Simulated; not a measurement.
# CHSi2+ (quintet): inputs that go wrong

5 inputs are run for CHSi2+ (quintet) as typed; the log has to tell whether the result can be used and what must change.

Program: an electronic-structure code, Gaussian basis. Level of theory: the settings change from run to run. These are calculated values, not measurements.

20 further runs of the same task are left out: 8 that didn't finish, 12 set aside as unsound or not needed. Runs told in other sessions of the task aren't counted.

### 1 The geometry

The geometry is a PBE0/def2-TZVP stationary point (not a proven minimum) of the parent state, kept for this charge and spin.

4 atoms, charge 1, spin multiplicity 5.

Atoms are counted from 1 here; the program's logs count them from 0.

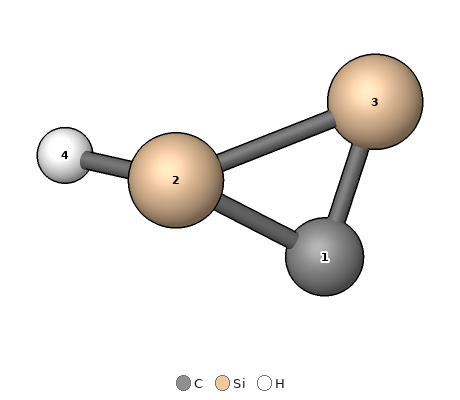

The structure; carbon grey, silicon light orange, hydrogen white; atoms are numbered from 1 in the order of the file.

### 2 Attempt 1

in.yaml reads:

```yaml
crystal:
  periodic: [false, false, false]
  atoms:
    - {symbol: C, position_ang: [-0.061244, -1.147988, -0.219952]}
    - {symbol: Si, position_ang: [0.099301, 0.160438, 1.164819]}
    - {symbol: Si, position_ang: [-0.033008, 0.314343, -1.142833]}
    - {symbol: H, position_ang: [-1.117401, 0.450106, 2.008353]}
basis:
  gaussian: {orbitals: STO-3G}
total_charge: 1
magnetization: {spin_polarized: false, initial_magnetization: 4}
hamiltonian: {pseudopotentials: {relativity: scalar}}
correlation: {method: fic_mrcisd_q_relaxed, electrons: outside_noble_gas, active_space: {window: {electrons: 8, orbitals: 6}, states: [{multiplicity: 5, weights: [1, 0.5, 1]}], root: 1}}
```

Started as:

```
$ dft run in.yaml --threads 1 --pin off --events-out ev --progress --plain --max-ram 2393MiB
```

The program printed:

```text
Functional definition: HF
  name "HF"
  cite "Fock, Z. Phys. 61, 126 (1930) doi:10.1007/BF01340294"
  parent pbe
  exchange = exact_x
  correlation = 0
436 factors; integrals over basis functions are off by at most 2.7e-8 eV
mean field evaluation 1: about -16588.6100 eV, gradient 1.4e1 eV
mean field evaluation 2: about -16588.6414 eV, gradient 1.4e1 eV
mean field evaluation 4: about -16590.7431 eV, gradient 2.7e0 eV
mean field evaluation 8: about -16591.1811 eV, gradient 1.3e-1 eV
mean field evaluation 16: about -16584.9063 eV, gradient 8.5e0 eV
mean field -16591.18168749 eV, -609.7146811085 hartree, gradient 1.2e-6 eV, S^2 6.000000; 1 other end points of the search recorded, 0 dependent functions left out
reference -16591.18168749 eV, -609.7146811085 hartree; 19, 15 occupied and 5, 9 virtual orbitals, 436 factors
state -16591.09921182 eV, -609.7116501835 hartree
state -16587.71727926 eV, -609.5873664541 hartree
state -16587.71598128 eV, -609.5873187542 hartree
contracted CI cycle   1: correlation 0.00000000 eV, 0.0000000000 hartree, residual 1.07e1 eV
contracted CI cycle   2: correlation -3.05922159 eV, -0.1124243199 hartree, residual 2.83e0 eV
contracted CI cycle   3: correlation -3.29662813 eV, -0.1211488492 hartree, residual 1.16e0 eV
contracted CI cycle   4: correlation -3.33876589 eV, -0.1226973834 hartree, residual 4.14e-1 eV
contracted CI cycle   5: correlation -3.34496289 eV, -0.1229251191 hartree, residual 1.76e-1 eV
contracted CI cycle   6: correlation -3.34619982 eV, -0.1229705752 hartree, residual 8.43e-2 eV
contracted CI cycle   7: correlation -3.34649032 eV, -0.1229812509 hartree, residual 4.43e-2 eV
contracted CI cycle   8: correlation -3.34656329 eV, -0.1229839326 hartree, residual 2.09e-2 eV
contracted CI cycle   9: correlation -3.34658025 eV, -0.1229845556 hartree, residual 1.14e-2 eV
contracted CI cycle  10: correlation -3.34658479 eV, -0.1229847226 hartree, residual 4.98e-3 eV
contracted CI cycle  11: correlation -3.34658570 eV, -0.1229847560 hartree, residual 1.94e-3 eV
contracted CI cycle  12: correlation -3.34658583 eV, -0.1229847609 hartree, residual 7.97e-4 eV
state -16591.09921182 eV, -609.7116501835 hartree; corrected -16594.84089826 eV, -609.8491546240 hartree
contracted CI cycle   1: correlation 0.00000000 eV, 0.0000000000 hartree, residual 1.09e1 eV
contracted CI cycle   2: correlation -3.55174176 eV, -0.1305241023 hartree, residual 3.43e0 eV
contracted CI cycle   3: correlation -4.01006671 eV, -0.1473672336 hartree, residual 2.51e0 eV
contracted CI cycle   4: correlation -4.33429444 eV, -0.1592823828 hartree, residual 2.02e0 eV
contracted CI cycle   5: correlation -3.33395827 eV, -0.1225207068 hartree, residual 4.59e0 eV
contracted CI cycle   6: correlation -3.87621313 eV, -0.1424482050 hartree, residual 1.92e0 eV
contracted CI cycle   7: correlation -4.02541834 eV, -0.1479313954 hartree, residual 1.13e0 eV
contracted CI cycle   8: correlation -4.09709403 eV, -0.1505654284 hartree, residual 6.55e-1 eV
contracted CI cycle   9: correlation -4.19141082 eV, -0.1540315064 hartree, residual 1.79e0 eV
contracted CI cycle  10: correlation -4.02389462 eV, -0.1478753997 hartree, residual 1.05e0 eV
contracted CI cycle  11: correlation -4.07241055 eV, -0.1496583275 hartree, residual 5.65e-1 eV
contracted CI cycle  12: correlation -4.08683361 eV, -0.1501883651 hartree, residual 3.20e-1 eV
contracted CI cycle  13: correlation -4.09279699 eV, -0.1504075153 hartree, residual 2.22e-1 eV
contracted CI cycle  14: correlation -4.09877854 eV, -0.1506273329 hartree, residual 3.34e-1 eV
contracted CI cycle  15: correlation -4.08492384 eV, -0.1501181824 hartree, residual 4.62e-1 eV
contracted CI cycle  16: correlation -4.09183023 eV, -0.1503719872 hartree, residual 1.77e-1 eV
contracted CI cycle  17: correlation -4.09327744 eV, -0.1504251714 hartree, residual 9.23e-2 eV
contracted CI cycle  18: correlation -4.09391243 eV, -0.1504485067 hartree, residual 8.66e-2 eV
contracted CI cycle  19: correlation -4.09435985 eV, -0.1504649491 hartree, residual 6.88e-2 eV
contracted CI cycle  20: correlation -4.08720306 eV, -0.1502019421 hartree, residual 1.24e0 eV
contracted CI cycle  21: correlation -4.09391241 eV, -0.1504485060 hartree, residual 5.99e-2 eV
contracted CI cycle  22: correlation -4.09406946 eV, -0.1504542775 hartree, residual 3.03e-2 eV
contracted CI cycle  23: correlation -4.09411993 eV, -0.1504561322 hartree, residual 2.03e-2 eV
contracted CI cycle  24: correlation -4.09415362 eV, -0.1504573703 hartree, residual 2.44e-2 eV
contracted CI cycle  25: correlation -4.09402250 eV, -0.1504525519 hartree, residual 7.12e-2 eV
contracted CI cycle  26: correlation -4.09411663 eV, -0.1504560112 hartree, residual 1.34e-2 eV
contracted CI cycle  27: correlation -4.09412484 eV, -0.1504563126 hartree, residual 7.02e-3 eV
contracted CI cycle  28: correlation -4.09412752 eV, -0.1504564113 hartree, residual 4.68e-3 eV
contracted CI cycle  29: correlation -4.09413001 eV, -0.1504565026 hartree, residual 6.90e-3 eV
contracted CI cycle  30: correlation -4.09412005 eV, -0.1504561369 hartree, residual 2.08e-2 eV
contracted CI cycle  31: correlation -4.09412676 eV, -0.1504563834 hartree, residual 3.40e-3 eV
contracted CI cycle  32: correlation -4.09412748 eV, -0.1504564097 hartree, residual 2.39e-3 eV
contracted CI cycle  33: correlation -4.09412777 eV, -0.1504564203 hartree, residual 1.54e-3 eV
contracted CI cycle  34: correlation -4.09412798 eV, -0.1504564282 hartree, residual 1.70e-3 eV
contracted CI cycle  35: correlation -4.09412725 eV, -0.1504564012 hartree, residual 5.54e-3 eV
contracted CI cycle  36: correlation -4.09412768 eV, -0.1504564173 hartree, residual 1.08e-3 eV
contracted CI cycle  37: correlation -4.09412774 eV, -0.1504564195 hartree, residual 5.44e-4 eV
contracted CI cycle  38: correlation -4.09412776 eV, -0.1504564201 hartree, residual 3.78e-4 eV
contracted CI cycle  39: correlation -4.09412778 eV, -0.1504564209 hartree, residual 7.74e-4 eV
contracted CI cycle  40: correlation -4.09412774 eV, -0.1504564194 hartree, residual 6.80e-4 eV
contracted CI cycle  41: correlation -4.09412775 eV, -0.1504564199 hartree, residual 2.28e-4 eV
contracted CI cycle  42: correlation -4.09412776 eV, -0.1504564200 hartree, residual 1.55e-4 eV
contracted CI cycle  43: correlation -4.09412776 eV, -0.1504564201 hartree, residual 1.09e-4 eV
contracted CI cycle  44: correlation -4.09412776 eV, -0.1504564202 hartree, residual 2.57e-4 eV
contracted CI cycle  45: correlation -4.09412776 eV, -0.1504564200 hartree, residual 2.20e-4 eV
contracted CI cycle  46: correlation -4.09412776 eV, -0.1504564201 hartree, residual 7.63e-5 eV
contracted CI cycle  47: correlation -4.09412776 eV, -0.1504564201 hartree, residual 5.58e-5 eV
contracted CI cycle  48: correlation -4.09412776 eV, -0.1504564201 hartree, residual 3.24e-5 eV
state -16587.71727926 eV, -609.5873664541 hartree; corrected -16592.74174683 eV, -609.7720122316 hartree
contracted CI cycle   1: correlation 0.00000000 eV, 0.0000000000 hartree, residual 1.07e1 eV
contracted CI cycle   2: correlation -3.21424899 eV, -0.1181214718 hartree, residual 3.02e0 eV
contracted CI cycle   3: correlation -3.62042496 eV, -0.1330481634 hartree, residual 2.56e0 eV
contracted CI cycle   4: correlation -2.62006287 eV, -0.0962855346 hartree, residual 6.02e0 eV
contracted CI cycle   5: correlation -3.41526358 eV, -0.1255086217 hartree, residual 3.26e0 eV
contracted CI cycle   6: correlation -3.75401072 eV, -0.1379573493 hartree, residual 1.80e0 eV
contracted CI cycle   7: correlation -3.11203948 eV, -0.1143653413 hartree, residual 3.43e0 eV
contracted CI cycle   8: correlation -3.46635340 eV, -0.1273861378 hartree, residual 2.00e0 eV
contracted CI cycle   9: correlation -3.59014623 eV, -0.1319354404 hartree, residual 1.19e0 eV
contracted CI cycle  10: correlation -3.64534863 eV, -0.1339640913 hartree, residual 8.30e-1 eV
contracted CI cycle  11: correlation -3.70600460 eV, -0.1361931572 hartree, residual 8.48e-1 eV
contracted CI cycle  12: correlation -3.33071563 eV, -0.1224015418 hartree, residual 4.04e0 eV
contracted CI cycle  13: correlation -3.67043648 eV, -0.1348860527 hartree, residual 1.16e0 eV
contracted CI cycle  14: correlation -3.71256284 eV, -0.1364341681 hartree, residual 4.81e-1 eV
contracted CI cycle  15: correlation -3.77535509 eV, -0.1387417404 hartree, residual 1.57e0 eV
contracted CI cycle  16: correlation -3.68035124 eV, -0.1352504135 hartree, residual 8.85e-1 eV
contracted CI cycle  17: correlation -3.71513046 eV, -0.1365285261 hartree, residual 4.49e-1 eV
contracted CI cycle  18: correlation -3.72733710 eV, -0.1369771118 hartree, residual 3.23e-1 eV
contracted CI cycle  19: correlation -3.74411496 eV, -0.1375936870 hartree, residual 8.06e-1 eV
contracted CI cycle  20: correlation -3.71796373 eV, -0.1366326469 hartree, residual 5.06e-1 eV
contracted CI cycle  21: correlation -3.72712408 eV, -0.1369692835 hartree, residual 1.99e-1 eV
contracted CI cycle  22: correlation -3.72964522 eV, -0.1370619338 hartree, residual 1.44e-1 eV
contracted CI cycle  23: correlation -3.73336991 eV, -0.1371988137 hartree, residual 3.36e-1 eV
contracted CI cycle  24: correlation -3.72852690 eV, -0.1370208365 hartree, residual 1.77e-1 eV
contracted CI cycle  25: correlation -3.72964292 eV, -0.1370618492 hartree, residual 7.64e-2 eV
contracted CI cycle  26: correlation -3.73011470 eV, -0.1370791870 hartree, residual 7.41e-2 eV
contracted CI cycle  27: correlation -3.73093637 eV, -0.1371093828 hartree, residual 1.74e-1 eV
contracted CI cycle  28: correlation -3.72980726 eV, -0.1370678888 hartree, residual 8.07e-2 eV
contracted CI cycle  29: correlation -3.73013159 eV, -0.1370798075 hartree, residual 4.33e-2 eV
contracted CI cycle  30: correlation -3.73024115 eV, -0.1370838336 hartree, residual 2.69e-2 eV
contracted CI cycle  31: correlation -3.73040386 eV, -0.1370898133 hartree, residual 9.35e-2 eV
contracted CI cycle  32: correlation -3.73017866 eV, -0.1370815372 hartree, residual 3.30e-2 eV
contracted CI cycle  33: correlation -3.73022855 eV, -0.1370833706 hartree, residual 1.73e-2 eV
contracted CI cycle  34: correlation -3.73024639 eV, -0.1370840265 hartree, residual 1.25e-2 eV
contracted CI cycle  35: correlation -3.73027511 eV, -0.1370850819 hartree, residual 3.08e-2 eV
contracted CI cycle  36: correlation -3.73023601 eV, -0.1370836450 hartree, residual 1.66e-2 eV
contracted CI cycle  37: correlation -3.73024559 eV, -0.1370839971 hartree, residual 5.90e-3 eV
contracted CI cycle  38: correlation -3.73024877 eV, -0.1370841139 hartree, residual 6.50e-3 eV
contracted CI cycle  39: correlation -3.73025831 eV, -0.1370844644 hartree, residual 2.37e-2 eV
contracted CI cycle  40: correlation -3.73024650 eV, -0.1370840306 hartree, residual 6.01e-3 eV
contracted CI cycle  41: correlation -3.73024822 eV, -0.1370840937 hartree, residual 2.96e-3 eV
contracted CI cycle  42: correlation -3.73024879 eV, -0.1370841145 hartree, residual 1.70e-3 eV
contracted CI cycle  43: correlation -3.73028131 eV, -0.1370853096 hartree, residual 2.51e-1 eV
contracted CI cycle  44: correlation -3.73024844 eV, -0.1370841018 hartree, residual 1.93e-3 eV
contracted CI cycle  45: correlation -3.73024864 eV, -0.1370841090 hartree, residual 1.03e-3 eV
contracted CI cycle  46: correlation -3.73024873 eV, -0.1370841123 hartree, residual 1.11e-3 eV
contracted CI cycle  47: correlation -3.73024997 eV, -0.1370841579 hartree, residual 1.83e-2 eV
contracted CI cycle  48: correlation -3.73024866 eV, -0.1370841099 hartree, residual 8.66e-4 eV
contracted CI cycle  49: correlation -3.73024870 eV, -0.1370841114 hartree, residual 4.77e-4 eV
contracted CI cycle  50: correlation -3.73024872 eV, -0.1370841121 hartree, residual 4.83e-4 eV
contracted CI cycle  51: correlation -3.73024865 eV, -0.1370841095 hartree, residual 1.93e-3 eV
contracted CI cycle  52: correlation -3.73024871 eV, -0.1370841116 hartree, residual 3.99e-4 eV
contracted CI cycle  53: correlation -3.73024872 eV, -0.1370841118 hartree, residual 2.07e-4 eV
contracted CI cycle  54: correlation -3.73024872 eV, -0.1370841120 hartree, residual 2.03e-4 eV
contracted CI cycle  55: correlation -3.73024871 eV, -0.1370841115 hartree, residual 9.32e-4 eV
contracted CI cycle  56: correlation -3.73024872 eV, -0.1370841119 hartree, residual 1.41e-4 eV
contracted CI cycle  57: correlation -3.73024872 eV, -0.1370841119 hartree, residual 1.07e-4 eV
contracted CI cycle  58: correlation -3.73024872 eV, -0.1370841120 hartree, residual 8.87e-5 eV
contracted CI cycle  59: correlation -3.73024872 eV, -0.1370841118 hartree, residual 5.48e-4 eV
contracted CI cycle  60: correlation -3.73024872 eV, -0.1370841119 hartree, residual 8.50e-5 eV
contracted CI cycle  61: correlation -3.73024872 eV, -0.1370841120 hartree, residual 4.01e-5 eV
contracted CI cycle  62: correlation -3.73024872 eV, -0.1370841120 hartree, residual 4.19e-5 eV
contracted CI cycle  63: correlation -3.73024872 eV, -0.1370841119 hartree, residual 1.83e-4 eV
contracted CI cycle  64: correlation -3.73024872 eV, -0.1370841120 hartree, residual 2.89e-5 eV
contracted CI cycle  65: correlation -3.73024872 eV, -0.1370841120 hartree, residual 1.57e-5 eV
state -16587.71598128 eV, -609.5873187542 hartree; corrected -16592.21677527 eV, -609.7527198828 hartree
WARN: part of the search for orbitals was left unfinished (see `second_try_failure`), so a lower minimum may have been missed
WARN: the results are in doubt because the search for orbitals is unfinished: gradient 4.6e-1 eV, tolerance 4.2e-6 eV
WARN: the results are in doubt because the orbitals' stability test didn't confirm a minimum
Total energy: -16592.74174683 eV, -609.7720122316 hartree
Relativity: scalar
In doubt: the search for orbitals is unfinished: gradient 4.6e-1 eV, tolerance 4.2e-6 eV
In doubt: the orbitals' stability test didn't confirm a minimum
```

It took 3 s on 1 thread of Arm Neoverse V1, shared host.

Diagnosis: The run did not converge.

### 3 Attempt 2

in.yaml reads:

```yaml
crystal:
  periodic: [false, false, false]
  atoms:
    - {symbol: C, position_ang: [0.399301, 0.460438, 1.214819]}
    - {symbol: Si, position_ang: [0.099301, 0.160438, 1.164819]}
    - {symbol: Si, position_ang: [-0.033008, 0.314343, -1.142833]}
    - {symbol: H, position_ang: [-1.117401, 0.450106, 2.008353]}
basis:
  gaussian: {orbitals: STO-3G}
total_charge: 1
magnetization: {spin_polarized: false, initial_magnetization: 4}
correlation: {method: sc_nevpt2, electrons: all, active_space: {window: {electrons: 4, orbitals: 5}, states: [{multiplicity: 5, weights: [0.5, 1, 0.5, 0.5]}], root: 3}}
```

The command is unchanged.

The program printed:

```text
Functional definition: HF
  name "HF"
  cite "Fock, Z. Phys. 61, 126 (1930) doi:10.1007/BF01340294"
  parent pbe
  exchange = exact_x
  correlation = 0
432 factors; integrals over basis functions are off by at most 3.5e-8 eV
mean field evaluation 1: about -16125.6632 eV, gradient 2.5e1 eV
mean field evaluation 2: about -16125.9670 eV, gradient 2.5e1 eV
mean field evaluation 4: about -16129.6669 eV, gradient 4.6e0 eV
mean field evaluation 8: about -16130.8494 eV, gradient 5.7e-1 eV
mean field evaluation 16: about -16130.8701 eV, gradient 2.5e-6 eV
mean field evaluation 32: about -16130.8566 eV, gradient 6.7e-1 eV
mean field -16130.87005366 eV, -592.7985405756 hartree, gradient 2.8e-6 eV, S^2 6.000000; 3 other end points of the search recorded, 0 dependent functions left out
reference -16130.87005366 eV, -592.7985405756 hartree; 19, 15 occupied and 5, 9 virtual orbitals, 432 factors
state -16130.57581462 eV, -592.7877274902 hartree
state -16129.13177267 eV, -592.7346599275 hartree
state -16128.57658848 eV, -592.7142572847 hartree
state -16125.05044703 eV, -592.5846739765 hartree
state -16130.57581462 eV, -592.7877274902 hartree; corrected -16132.46096619 eV, -592.8570055326 hartree
state -16129.13177267 eV, -592.7346599275 hartree; corrected -16131.00787587 eV, -592.8036054484 hartree
state -16128.57658848 eV, -592.7142572847 hartree; corrected -16130.40816291 eV, -592.7815664038 hartree
state -16125.05044703 eV, -592.5846739765 hartree; corrected -16127.89694697 eV, -592.6892809199 hartree
Total energy: -16127.89694697 eV, -592.6892809199 hartree
```

It took 0.55 s on 1 thread of Arm Neoverse V1, shared host.

**Diagnosis.** The run converged, which proves nothing about the input. One atom lies on top of another. The shortest distance is 0.43 Å, against 1.51 Å in the geometry of step 1. Its energy belongs to another geometry. Cure: restore its position.

### 4 Attempt 3

in.yaml reads:

```yaml
crystal:
  periodic: [false, false, false]
  atoms:
    - {symbol: C, position_ang: [-0.061244, -1.147988, -0.219952]}
    - {symbol: Si, position_ang: [0.099301, 0.160438, 1.164819]}
    - {symbol: Si, position_ang: [-0.033008, 0.314343, -1.142833]}
    - {symbol: H, position_ang: [-1.117401, 0.450106, 2.008353]}
basis:
  gaussian: {orbitals: STO-3G}
total_charge: 1
magnetization: {spin_polarized: true, initial_magnetization: 4}
correlation: {method: bccd_t, electrons: valence}
charge: 1
output: {forces: true}
```

Launched as before.

The program printed:

```text
Error: YAML parse error: error: line 13 column 1: unknown field `charge`, expected one of crystal, accuracy, basis, kpoints, hamiltonian, magnetization, projection, total_charge, correlation, batch, efield, external_charges, scf, relax, neb, saddle, md, ramp, phonons, dielectric, real_time, elastic, magnetic_configurations, gw, evaluate, workflow, output, checkpoint, execution
  --> <input>:13:1
   |
11 | magnetization: {spin_polarized: true, initial_magnetization: 4}
12 | correlation: {method: bccd_t, electrons: valence}
13 | charge: 1
   | ^ unknown field `charge`, expected one of crystal, accuracy, basis, kpoints, hamiltonian, magnetization, projection, total_charge, correlation, batch, efield, external_charges, scf, relax, neb, saddle, md, ramp, phonons, dielectric, real_time, elastic, magnetic_configurations, gw, evaluate, workflow, output, checkpoint, execution
14 | output: {forces: true}
   |
```

Run time: 0.03 s. Hardware: 1 thread of Arm Neoverse V1, shared host.

What is wrong: The run was refused. The input holds a key that the program doesn't read here. To mend it, remove it or spell it as the reference does.

### 5 Attempt 4

in.yaml reads:

```yaml
crystal:
  periodic: [false, false, false]
  atoms:
    - {symbol: C, position_ang: [-0.061244, -1.147988, -0.219952]}
    - {symbol: Si, position_ang: [0.099301, 0.160438, 1.164819]}
    - {symbol: Si, position_ang: [-0.033008, 0.314343, -1.142833]}
    - {symbol: H, position_ang: [-1.117401, 0.450106, 2.008353]}
basis:
  gaussian: {orbitals: def2-SVPD}
total_charge: 1
magnetization: {spin_polarized: false, initial_magnetization: 5}
correlation: {active_space: {ras: {orbitals: [3, 5, 57], electrons: 11, max_holes: 2, max_particles: 2}, fixed_orbitals: true}}
output: {forces: true}
```

The command is unchanged.

The program printed:

```text
Error: a molecule whose nuclei and cores have a total charge of 35 cannot have a net charge of 1 together with 5 unpaired electrons
```

It took 0.03 s on 1 thread of Arm Neoverse V1, shared host.

What is wrong: The run was refused. The number of unpaired electrons doesn't fit the electron count. Cure: make charge and initial_magnetization agree.

(Part 1 of 2 ends here.)
